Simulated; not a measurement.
# O_i (4-fold void) in ThSiO4 (I4_1/amd), charge −2, part 2 of 2

Aim: the structure, spin and electronic states of O_i (4-fold void) in ThSiO4 (I4_1/amd) with charge −2. The model is a cell of 48 host atoms with 1 O put in.

Plane-wave PAW DFT, PBEsol; relaxation and single points of a defect supercell at fixed charge in a uniform background.

So far: Set-up; Relaxation, PBEsol.

### Step 3. Levels and charges at this geometry

Level of this step: plane-wave PAW DFT, PBEsol; single point of a charged defect supercell on the structure relaxed with PBEsol.

This run also reports how far each state near the gap is spread.

Input file qm2.point/input.yaml:

```yaml
crystal:
  checkpoint: "../qm2.relax.run"
  host: checkpoint
total_charge: -2
basis:
  ecutwfc: 420
  xc_grid: 2
hamiltonian:
  xc: pbesol
kpoints:
  mp_grid: { grid: [1, 1, 1], shift: [0.25, 0.25, 0.25] }
scf:
  occupations: { method: fixed }
  max_iter: 60
output:
  forces: true
  eigenvalues: true
  charged_corrections:
    epsilon: [3.7, 3.7, 3.93]
    static_epsilon: [13.47, 13.47, 11.97]
    defect_position: [0.5367, 0.5883, 0.7133]
  eigenstates: { localisation: true }
  populations: true
checkpoint:
  read: "../qm2.relax.run"
  write: "../qm2.point.run"
  compress: false
  write_wavefunctions: false
  write_every: 100000
```

On the command line:

```sh
dft run input.yaml --threads 4 --pin off --max-ram 7536MiB --backend cpu --events-out ev --progress --plain --runs-dir out
```

Numbers of over 12 decimals in the logs are rounded to 6 here.

The program printed:

```text
[...]
crystal.checkpoint: the structure is that of <dir>, a `relax` run, at its step 9: its result, under pbesol at a charge of -2 e; 49 atoms read, 0 with a starting moment; crystal.structure_sha256 for this input is
Th: projections on atomic orbitals take those of the free atom [Xe 4f14 5d10] 5f0 6s2 6p6 6d2 7s2, of charge +0.00 (hamiltonian.pseudopotentials.projection_atoms); [...]
[...]
Crystal: 49 atoms, lattice volume = 640.664 Å³
Basis set: ecut = 420 eV, 12505 PW (Γ), exchange–correlation on 128×128×144 points (8 copies of the dense FFT grid, shifted against one another)
Bands: 213, of which v1, the nominal top of the filled ones, is band 164 counted from 1 (163 counted from 0)
Symmetry: 1 space group operations
[...]
k-points: 1
[...]
Stability of the state it starts from, as read at its close in the unpolarized treatment: not read negative (Ritz values of 1 − χ₀K, real part plus size of imaginary part, from 1.1 to 1.5, by its mixing steps under no symmetry)
[...]
SCF iter   1: F=—  HF=-127987.342471 eV  |F-HF|=—  |Δ(HF+E_count)|=         —  Δρ=2.06e-6  dr2=2.55e-8  ethr=2.46e-11  ⟨swp⟩=3.0  Hψ=520  notcnv=0
[...]
SCF iter   2: F=-127987.342471 eV  HF=-127987.342471 eV  |F-HF|=4.80e-10  |Δ(HF+E_count)|=  3.06e-10  Δρ=8.93e-7  dr2=5.99e-9  ethr=7.78e-12  ⟨swp⟩=4.0  Hψ=504  notcnv=0
SCF 1 converged in 2 iterations: F = -127987.342471 eV  dr2 = 5.99e-9
[...]
SCF converged after 2 iterations
Free energy (F): -127987.342471 eV
[...]
Internal energy: -127987.342471 eV  (E = F + TS)
E sigma→0 (E₀):  -127987.342471 eV
Fermi energy:    8.789147 eV
[...]
--- Forces (eV/Å), atoms counted from 1 ---
  atom   1  Th    -0.00166982     0.00488225    -0.00045504
  atom   2  Th     0.00053905    -0.00089372    -0.00136678
  atom   3  Th    -0.00381715     0.00380007    -0.00170569
  [... 2 atoms left out ...]
  atom   6  Th    -0.00183577    -0.00124061     0.00236465
  [... 4 atoms left out ...]
  atom  11  Si    -0.00180915     0.00230418     0.00077718
  [... 6 atoms left out ...]
  atom  18  O      0.00038595    -0.00035768    -0.00035592
  [... 5 atoms left out ...]
  atom  24  O      0.00085441     0.00009809     0.00039306
  [... 1 atom left out ...]
  atom  26  O     -0.00040385     0.00155267    -0.00096440
  [... 8 atoms left out ...]
  atom  35  O     -0.00112236    -0.00207682     0.00012264
  [... 3 atoms left out ...]
  atom  39  O      0.00061941    -0.00028250    -0.00055829
  [... 7 atoms left out ...]
  atom  47  O      0.00073207    -0.00036291    -0.00078233
  [... 1 atom left out ...]
  atom  49  O      0.00341722    -0.00110481     0.00098383
  max |Σ_I F_I| component: 3.80e-5 eV/Å
[...]
F Makov-Payne    = n/a  (the rows are of the electrons' constant alone; dft place-levels tells what screens the charge)
[...]
--- Band table (eV) ---
[...]
--- Löwdin populations: 49 sites ---
  site symbol       q [e]
     0     Th     10.8886
     1     Th     10.8705
     2     Th     10.9382
  [... 2 atoms left out ...]
     5     Th     10.9396
  [... 4 atoms left out ...]
    10     Si      2.3738
  [... 6 atoms left out ...]
    17      O      6.6321
  [... 5 atoms left out ...]
    23      O      6.6518
  [... 1 atom left out ...]
    25      O      6.6820
  [... 8 atoms left out ...]
    34      O      6.6783
  [... 3 atoms left out ...]
    38      O      6.6301
  [... 7 atoms left out ...]
    46      O      6.6494
  [... 1 atom left out ...]
    48      O      6.4570
  spilling = 0.007466 (of n_electrons = 328.000000)
```

Wall time 6.6 s (4 threads of Arm Neoverse V1, shared host); peak memory 1 GiB.

From eigenstates.tsv, first k-point; energies on the run's zero. The participation number counts the atoms that a state is spread over, of 49; bands count from 0.

```tsv
spin	band	energy (eV)	occupation	participation	largest share on	share
both	158	7.510	2.00	26.2	O33	0.06
both	159	7.571	2.00	22.0	O26	0.11
both	160	7.631	2.00	23.7	O26	0.09
both	161	8.412	2.00	4.2	O49	0.47
both	162	8.649	2.00	3.4	O49	0.52
both	163	8.789	2.00	3.1	O49	0.52
both	164	12.856	0.00	11.9	Th7	0.15
both	165	12.954	0.00	9.8	Th7	0.20
both	166	12.987	0.00	8.7	Th5	0.23
both	167	13.007	0.00	10.5	Th4	0.14
both	168	13.048	0.00	8.8	Th8	0.20
```

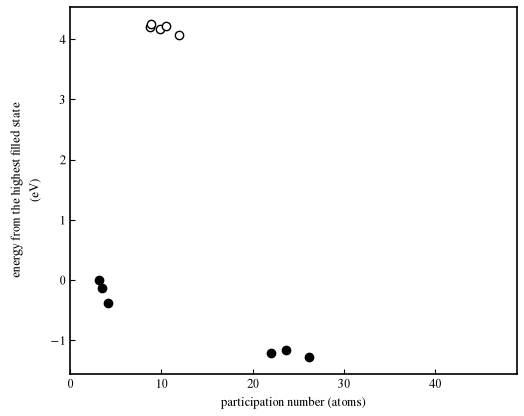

States next to the filling edge at the first k-point: energy against spread. Filled marks are occupied, open marks empty.

Under PBEsol at one point at (¼, ¼, ¼), the highest filled state is spread over 3 of 49 atoms, and the lowest empty one, 4.07 eV above it, is spread over 12 of 49 atoms.

Valence electrons by atom (Löwdin), nearest atoms first, with the excess over far atoms of the same element, which can also hold differences between inequivalent host sites (the log counts sites from 0):

```tsv
atom	distance from the centre (Å)	electrons	excess
O49	0.10	6.457	-0.193
Th6	2.19	10.940	0.060
Th3	2.20	10.938	0.058
O39	2.45	6.630	-0.020
O18	2.45	6.632	-0.018
O35	2.53	6.678	0.028
O26	2.55	6.682	0.032
O24	2.86	6.652	0.002
```

From the caveats of place-levels on the PBEsol run of this state at one point at (¼, ¼, ¼), each cut to its opening words:

- charge −2: how wide its charge is, is not read beside other atoms or cores, and a band state would take no correction
- charge −2: its alignment with the host at atomic sites is doubtful: the mean over the far sites moves by -0.1111 eV from their farther parts to their nearer, more than [...]
- charge −2: its displacements don't fall off away from the defect: farther atoms stand 0.068 Å off the host's places

### Step 4. Outcome

```
charge                                                                 : −2
total moment                                                           : none, the run has no spin polarisation
energy gained in the first finished relaxation of this state as set up : 7.22 eV, from the start as set up
largest displacement from the places given at the start                : 0.59 Å
neighbours of O49                                                      : Th 2.14, Th 2.14, O 2.46, O 2.47, O 2.49, O 2.50 Å
correction by place-levels, image charge and alignment (PBEsol)        : 0.37 eV
highest filled state at the first k-point                              : spread over 3 of 49 atoms
lowest empty state at the first k-point                                : 4.07 eV above it, spread over 12 of 49 atoms
```

In words: At charge −2 the cell relaxes by 7.22 eV from its start (a figure that depends in part on that start) in its first finished relaxation; after the last one (PBEsol) atoms stand up to 0.59 Å from the places given at the start; at the first k-point the highest filled state is spread over 3 of 49 atoms and the lowest empty one lies 4.07 eV above it. place-levels (PBEsol) holds charge −2 at 0 μB (lowest) and 2 μB (2.73 eV over the lowest), and puts (−1/−2) at 2.48 eV above the valence top, with a gap of 4.98 eV. The energy fell by 7.217 eV from the randomly displaced start; against the sites as typed, O26 ends farthest off, by 0.59 Å, once the mean shift is taken out. What this leaves open: one k-point off the zone centre stands for the whole zone; PBEsol makes the gap too small and tends to spread out bound carriers; spin–orbit coupling, which can matter with heavy atoms, is left out.

[Logs are printed without paths, hosts, clocks, repeated set-up lines and the standing remarks that a program may print on its own settings, such as how far it seeks lower states.]

[Hosts, paths, dates, database ids (printed as entryN), source tags and the programs' standing remarks are cut or masked in the printed files.]

[A defect's name tells the site on which it was built; relaxed atoms can leave that site.]

[For some hosts the program warned that the k-mesh of the response run may be too coarse for force constants and the static dielectric constant; such warnings are not shown here.]
